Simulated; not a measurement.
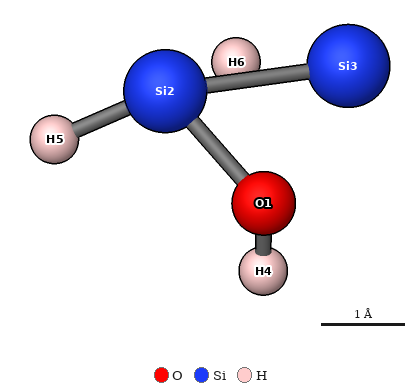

*The input geometry (ball-and-stick view, seen at a tilt; atoms are numbered from 1 in the order of the input).*

Bond lengths as drawn: H–O 0.99 Å, H–Si 1.51 Å, O–Si 1.80 Å and Si–Si 2.26 Å.

Geometry relaxation, with input and output: Si$_{2}$H$_{3}$O (charge +1)

The run: geometry relaxation of Si$_{2}$H$_{3}$O, charge +1. Method and program: RKS PBE0-D4/def2-TZVP.

Figures and captions count atoms from 1; the log counts them from 0 in places.

Input file
```yaml
crystal:
  periodic: [false, false, false]
  atoms:
    - {symbol: O, position_ang: [-0.521583, -0.807367, -0.547787]}
    - {symbol: Si, position_ang: [0.520073, -1.163120, 0.882623]}
    - {symbol: Si, position_ang: [0.612212, 0.822266, -0.194472]}
    - {symbol: H, position_ang: [-1.506249, -0.775821, -0.530111]}
    - {symbol: H, position_ang: [-0.197195, -2.157512, 1.755524]}
    - {symbol: H, position_ang: [0.033444, 0.441307, 1.416709]}
basis:
  gaussian: {orbitals: def2-TZVP}
total_charge: 1
hamiltonian: {xc: pbe0, dispersion: d4}
relax: {f_tol: 0.005, max_steps: 200}
```

Machine: 2 threads of Intel Xeon @ 2.50GHz, 11 GiB of memory available, shared host.

Command:
```bash
dft run in.yaml --threads 2 --pin off --events-out ev --progress --plain --max-ram 4352MiB
```

Log
```
Functional definition: PBE0
  name "PBE0"
  cite "Adamo & Barone, J. Chem. Phys. 110, 6158 (1999) doi:10.1063/1.478522"
  cite "Perdew, Burke & Ernzerhof, Phys. Rev. Lett. 77, 3865 (1996) doi:10.1103/PhysRevLett.77.3865"
  parent pbe
  parameter a = 0.25
  parameter kappa = 0.804
  parameter beta = 0.06672455060314922
  exchange = (1 - a)*pbe_x(kappa = kappa, mu = beta*pi^2/3) + a*exact_x
  correlation = pbe_c(beta = beta)
819 factors; their error is unknown
mean field evaluation 1: about -17819.8938 eV, gradient 9.1e1 eV
mean field evaluation 2: about -17694.8807 eV, gradient 2.0e2 eV
mean field evaluation 4: about -17834.0736 eV, gradient 1.2e1 eV
mean field evaluation 8: about -17834.5142 eV, gradient 4.8e-2 eV
mean field evaluation 16: about -17834.5829 eV, gradient 2.7e-5 eV
mean field -17834.58286871 eV, -655.4088317106 hartree, gradient 2.7e-5 eV, S^2 0.000000; 0 other end points of the search recorded, 0 dependent functions left out
the calculation of the forces begins
reference -17834.58289648 eV, -655.4088327314 hartree; 19, 19 occupied and 104, 104 virtual orbitals, 819 factors
relax step   1: F+E_penalty+E_count = -17834.67829562 eV  Δ(F+E_penalty+E_count) = +0.000e0 eV  max|allowed force component| = 7.736e-1 eV/Å  Δτ_max = 0.0000 Å  (27 SCF iters, accepted)
these checks for a lower state are left out or cut short: starts, cluster_reference, orbital_swaps, neighbouring_geometries, increment
819 factors; their error is unknown
mean field -17834.61869179 eV, -655.4101481845 hartree, gradient 1.3e-5 eV, S^2 0.000000; 0 other end points of the search recorded, 0 dependent functions left out
[... from here on the field's lines of each further geometry are left out, up to the last ...]
relax step   2: F+E_penalty+E_count = -17834.71275005 eV  Δ(F+E_penalty+E_count) = -3.445e-2 eV  max|allowed force component| = 4.562e-1 eV/Å  Δτ_max = 0.0620 Å  (30 SCF iters, accepted)
relax step   3: F+E_penalty+E_count = -17834.72470669 eV  Δ(F+E_penalty+E_count) = -1.196e-2 eV  max|allowed force component| = 1.848e-1 eV/Å  Δτ_max = 0.0186 Å  (32 SCF iters, accepted)
relax step   4: F+E_penalty+E_count = -17834.72634352 eV  Δ(F+E_penalty+E_count) = -1.637e-3 eV  max|allowed force component| = 6.451e-2 eV/Å  Δτ_max = 0.0063 Å  (31 SCF iters, accepted)
relax step   5: F+E_penalty+E_count = -17834.72720266 eV  Δ(F+E_penalty+E_count) = -8.591e-4 eV  max|allowed force component| = 5.744e-2 eV/Å  Δτ_max = 0.0061 Å  (31 SCF iters, accepted)
relax step   6: F+E_penalty+E_count = -17834.72654346 eV  Δ(F+E_penalty+E_count) = +6.592e-4 eV  max|allowed force component| = 1.888e-1 eV/Å  Δτ_max = 0.0246 Å  (30 SCF iters, rejected (line search))
relax step   7: F+E_penalty+E_count = -17834.72834166 eV  Δ(F+E_penalty+E_count) = -1.139e-3 eV  max|allowed force component| = 2.376e-2 eV/Å  Δτ_max = 0.0118 Å  (32 SCF iters, accepted)
relax step   8: F+E_penalty+E_count = -17834.72959708 eV  Δ(F+E_penalty+E_count) = -1.255e-3 eV  max|allowed force component| = 3.310e-2 eV/Å  Δτ_max = 0.0291 Å  (30 SCF iters, accepted)
relax step   9: F+E_penalty+E_count = -17834.72852061 eV  Δ(F+E_penalty+E_count) = +1.076e-3 eV  max|allowed force component| = 1.298e-1 eV/Å  Δτ_max = 0.0113 Å  (31 SCF iters, rejected (line search))
relax step  10: F+E_penalty+E_count = -17834.72965843 eV  Δ(F+E_penalty+E_count) = -6.136e-5 eV  max|allowed force component| = 1.216e-2 eV/Å  Δτ_max = 0.0056 Å  (31 SCF iters, accepted)
relax step  11: F+E_penalty+E_count = -17834.72967275 eV  Δ(F+E_penalty+E_count) = -1.431e-5 eV  max|allowed force component| = 6.799e-3 eV/Å  Δτ_max = 0.0021 Å  (23 SCF iters, accepted)
relax step  12: F+E_penalty+E_count = -17834.72967254 eV  Δ(F+E_penalty+E_count) = +2.080e-7 eV  max|allowed force component| = 5.145e-3 eV/Å  Δτ_max = 0.0011 Å  (23 SCF iters, rejected (line search))
the calculation of the forces begins
reference -17834.63591139 eV, -655.4107809932 hartree; 19, 19 occupied and 104, 104 virtual orbitals, 819 factors
relax step  13: F+E_penalty+E_count = -17834.72967556 eV  Δ(F+E_penalty+E_count) = -2.815e-6 eV  max|allowed force component| = 1.362e-3 eV/Å  Δτ_max = 0.0005 Å  (21 SCF iters, accepted)
```

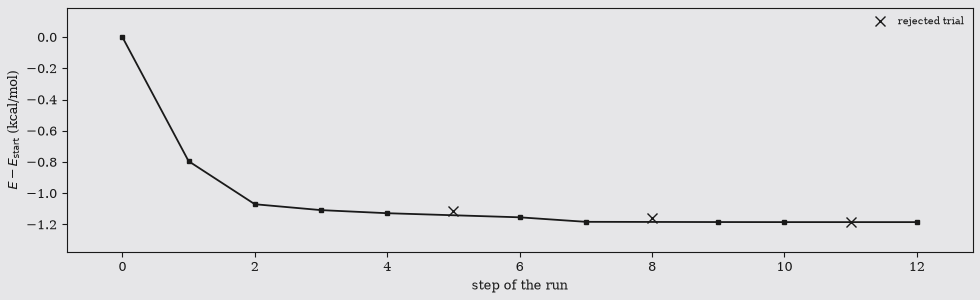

*Progress of the relaxation, step by step (the first geometry is step 0 here and step 1 in the log).*

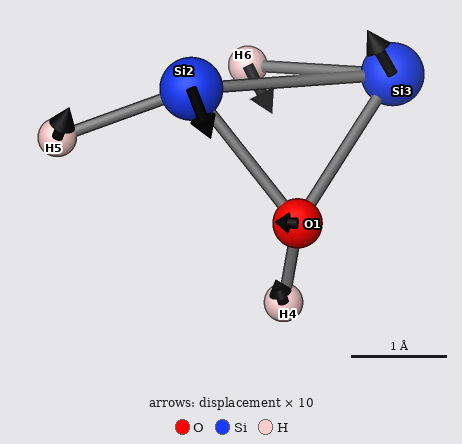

*The starting structure with the displacements as black arrows, magnified 10 times (ball-and-stick view, seen at a tilt). The two geometries are laid on each other by the best rigid fit.*

The energy falls by 1.18 kcal/mol in 12 geometry steps. The largest force component goes from 0.77 to 0.0014 eV/Å. The line search rejected the trial steps at points 5, 8, 11 (counted from 0) and went back. Si2 moves most after the best rigid fit: 0.060 Å. Largest moves by element: Si 0.060 Å, H 0.057 Å, O 0.025 Å. Among the contacts that change: O1–Si2 1.805 → 1.734 Å, Si2–Si3 2.261 → 2.214 Å, Si3–H6 1.754 → 1.714 Å, O1–Si3 2.016 → 2.043 Å. Among the angles that change: Si3–Si2–H5 151.2° → 155.7°, O1–Si2–H5 108.4° → 111.6°, O1–Si2–Si3 58.2° → 60.9°. (Atoms are counted from 1 in the order of the input.)

```
819 factors; their error is unknown
mean field -17834.63588371 eV, -655.4107799760 hartree, gradient 1.5e-5 eV, S^2 0.000000; 1 other end points of the search recorded, 0 dependent functions left out
the calculation of the forces begins
reference -17834.63591139 eV, -655.4107809932 hartree; 19, 19 occupied and 104, 104 virtual orbitals, 819 factors
Total energy: -17834.72970324 eV, -655.4142277801 hartree
Atom 0 at    -0.526445    -0.819556    -0.526750 Å, force    -0.000294     0.000822     0.000657 eV/Å
Atom 1 at     0.468907    -1.150876     0.854282 Å, force     0.000306    -0.001362     0.001037 eV/Å
Atom 2 at     0.655316     0.806732    -0.162782 Å, force     0.000230     0.000031    -0.000145 eV/Å
Atom 3 at    -1.493407    -0.765234    -0.506186 Å, force    -0.000172    -0.000203    -0.000233 eV/Å
Atom 4 at    -0.156471    -2.155805     1.748311 Å, force     0.000406     0.000857    -0.000790 eV/Å
Atom 5 at    -0.007199     0.444492     1.375612 Å, force    -0.000476    -0.000145    -0.000526 eV/Å
Dipole moment:    -0.207546    -0.044904     0.214947 e Å
```

Trajectory as extended XYZ (Å, eV, eV/Å), 13 frames, from step=1 to step=13
```
6
Properties=species:S:1:pos:R:3:forces:R:3 step=1 energy=-17834.67830
O    -0.5216   -0.8074   -0.5478   -0.1278   0.1418   0.5826
Si    0.5201   -1.1631    0.8826   -0.6109   0.3037  -0.5139
Si    0.6122    0.8223   -0.1945   -0.2337  -0.5885   0.2768
H    -1.5062   -0.7758   -0.5301    0.7736   0.0123   0.0781
H    -0.1972   -2.1575    1.7555    0.1744   0.2320  -0.1749
H     0.0334    0.4413    1.4167    0.0244  -0.1013  -0.2487
6
Properties=species:S:1:pos:R:3:forces:R:3 step=2 energy=-17834.71275
O    -0.5165   -0.8025   -0.5355    0.1725  -0.0201   0.2531
Si    0.5219   -1.1651    0.8736   -0.4562   0.2566  -0.3329
Si    0.6186    0.8046   -0.1861   -0.1590  -0.2812   0.1142
H    -1.4879   -0.7518   -0.4977    0.2401  -0.0059   0.0338
H    -0.1873   -2.1406    1.7493    0.0772   0.0408  -0.0595
H    -0.0082    0.4153    1.3788    0.1254   0.0097  -0.0087
6
Properties=species:S:1:pos:R:3:forces:R:3 step=3 energy=-17834.72471
O    -0.5115   -0.8082   -0.5358    0.1848  -0.0148   0.1618
Si    0.5059   -1.1566    0.8697   -0.1414   0.0348  -0.1373
Si    0.6075    0.7942   -0.1806    0.0296   0.0407  -0.0591
H    -1.4765   -0.7525   -0.4935   -0.0781  -0.0150  -0.0084
H    -0.1869   -2.1356    1.7408    0.0078  -0.0359   0.0169
H     0.0022    0.4185    1.3818   -0.0027  -0.0097   0.0262
6
Properties=species:S:1:pos:R:3:forces:R:3 step=4 energy=-17834.72634
O    -0.5091   -0.8074   -0.5319    0.0261  -0.0295   0.0645
Si    0.5000   -1.1547    0.8687   -0.0427   0.0301  -0.0595
Si    0.6090    0.7963   -0.1836    0.0505   0.0246  -0.0069
H    -1.4754   -0.7553   -0.4923   -0.0366  -0.0118  -0.0231
H    -0.1873   -2.1396    1.7393    0.0124  -0.0162   0.0079
H     0.0036    0.4205    1.3823   -0.0097   0.0028   0.0170
6
Properties=species:S:1:pos:R:3:forces:R:3 step=5 energy=-17834.72720
O    -0.5100   -0.8081   -0.5290   -0.0574  -0.0272   0.0115
Si    0.4947   -1.1521    0.8674   -0.0057   0.0088  -0.0112
Si    0.6147    0.7981   -0.1841    0.0454   0.0163   0.0215
H    -1.4774   -0.7592   -0.4939    0.0067  -0.0047  -0.0239
H    -0.1853   -2.1428    1.7382    0.0207  -0.0019   0.0038
H     0.0040    0.4238    1.3840   -0.0097   0.0086  -0.0016
6
Properties=species:S:1:pos:R:3:forces:R:3 step=6 energy=-17834.72654 accepted=F
O    -0.5219   -0.8258   -0.5265    0.1888   0.1241   0.0440
Si    0.4900   -1.1486    0.8647   -0.1676  -0.0131  -0.1115
Si    0.6368    0.8030   -0.1745   -0.0352  -0.0647  -0.0054
H    -1.4864   -0.7502   -0.5009   -0.0371  -0.0546   0.0325
H    -0.1694   -2.1455    1.7407    0.0332  -0.0248   0.0451
H    -0.0083    0.4268    1.3790    0.0180   0.0330  -0.0047
6
Properties=species:S:1:pos:R:3:forces:R:3 step=7 energy=-17834.72834
O    -0.5147   -0.8122   -0.5273   -0.0206  -0.0006  -0.0038
Si    0.4882   -1.1501    0.8648   -0.0160  -0.0061  -0.0097
Si    0.6255    0.8003   -0.1800    0.0238   0.0014   0.0206
H    -1.4818   -0.7598   -0.4982   -0.0023  -0.0072  -0.0093
H    -0.1776   -2.1459    1.7402    0.0206  -0.0026   0.0094
H     0.0009    0.4275    1.3830   -0.0055   0.0151  -0.0072
6
Properties=species:S:1:pos:R:3:forces:R:3 step=8 energy=-17834.72960
O    -0.5243   -0.8184   -0.5268    0.0244  -0.0021  -0.0059
Si    0.4723   -1.1503    0.8560   -0.0127  -0.0198   0.0214
Si    0.6510    0.8046   -0.1666    0.0018   0.0109   0.0036
H    -1.4904   -0.7626   -0.5031   -0.0331  -0.0015  -0.0046
H    -0.1595   -2.1555    1.7468    0.0118   0.0119  -0.0094
H    -0.0084    0.4419    1.3761    0.0078   0.0005  -0.0051
6
Properties=species:S:1:pos:R:3:forces:R:3 step=9 energy=-17834.72852 accepted=F
O    -0.5256   -0.8189   -0.5293   -0.0349  -0.0080   0.0574
Si    0.4619   -1.1504    0.8604    0.1262   0.1078  -0.1298
Si    0.6516    0.8042   -0.1641    0.0357  -0.0150  -0.0089
H    -1.4927   -0.7622   -0.5095    0.0030  -0.0020  -0.0121
H    -0.1511   -2.1574    1.7486   -0.0794  -0.0753   0.0721
H    -0.0034    0.4445    1.3764   -0.0506  -0.0076   0.0214
6
Properties=species:S:1:pos:R:3:forces:R:3 step=10 energy=-17834.72966
O    -0.5260   -0.8190   -0.5269    0.0060  -0.0009   0.0030
Si    0.4700   -1.1508    0.8544   -0.0068  -0.0025  -0.0020
Si    0.6546    0.8076   -0.1634   -0.0044  -0.0122   0.0057
H    -1.4930   -0.7661   -0.5051   -0.0019   0.0030  -0.0019
H    -0.1583   -2.1553    1.7479    0.0070   0.0074  -0.0058
H    -0.0066    0.4434    1.3756    0.0000   0.0052   0.0010
6
Properties=species:S:1:pos:R:3:forces:R:3 step=11 energy=-17834.72967
O    -0.5264   -0.8198   -0.5267   -0.0068   0.0012  -0.0037
Si    0.4686   -1.1510    0.8539    0.0061   0.0029   0.0030
Si    0.6558    0.8068   -0.1625    0.0005   0.0000   0.0008
H    -1.4934   -0.7652   -0.5058    0.0012  -0.0009  -0.0016
H    -0.1563   -2.1555    1.7483   -0.0019  -0.0035   0.0021
H    -0.0076    0.4444    1.3754    0.0009   0.0003  -0.0006
6
Properties=species:S:1:pos:R:3:forces:R:3 step=12 energy=-17834.72967 accepted=F
O    -0.5265   -0.8193   -0.5269    0.0034  -0.0016   0.0050
Si    0.4692   -1.1511    0.8546   -0.0034   0.0041  -0.0051
Si    0.6550    0.8063   -0.1630   -0.0004   0.0002  -0.0004
H    -1.4934   -0.7645   -0.5066    0.0011  -0.0008   0.0010
H    -0.1560   -2.1558    1.7488   -0.0018  -0.0009  -0.0005
H    -0.0076    0.4441    1.3756    0.0011  -0.0010   0.0000
6
Properties=species:S:1:pos:R:3:forces:R:3 step=13 energy=-17834.72968
O    -0.5264   -0.8196   -0.5268   -0.0003   0.0008   0.0007
Si    0.4689   -1.1509    0.8543    0.0003  -0.0014   0.0010
Si    0.6553    0.8067   -0.1628    0.0002   0.0000  -0.0001
H    -1.4934   -0.7652   -0.5062   -0.0002  -0.0002  -0.0002
H    -0.1565   -2.1558    1.7483    0.0004   0.0009  -0.0008
H    -0.0072    0.4445    1.3756   -0.0005  -0.0001  -0.0005
```

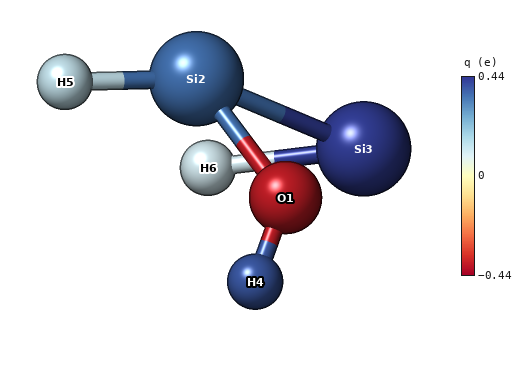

*Mulliken charges, as the colour of each atom (ball-and-stick view, seen at a tilt; atoms are numbered from 1 in the order of the input).*

By element: O −0.38, Si +0.35 to +0.42 and H +0.10 to +0.39 e.

Results in brief

```json
{"quantity": "outcome", "value": "converged"}
{"quantity": "total energy", "value": "−17834.7297 eV"}
{"quantity": "mean-field energy", "value": "−17834.6359 eV"}
{"quantity": "dispersion energy", "value": "−0.0938 eV"}
{"quantity": "SCF solution under orbital rotations", "value": "stable"}
{"quantity": "largest force (length of the vector) at the end", "value": "0.002 eV/Å"}
{"quantity": "wall time", "value": "39 s (CPU time 67 s)"}
{"quantity": "peak memory", "value": "0.35 GiB"}
```
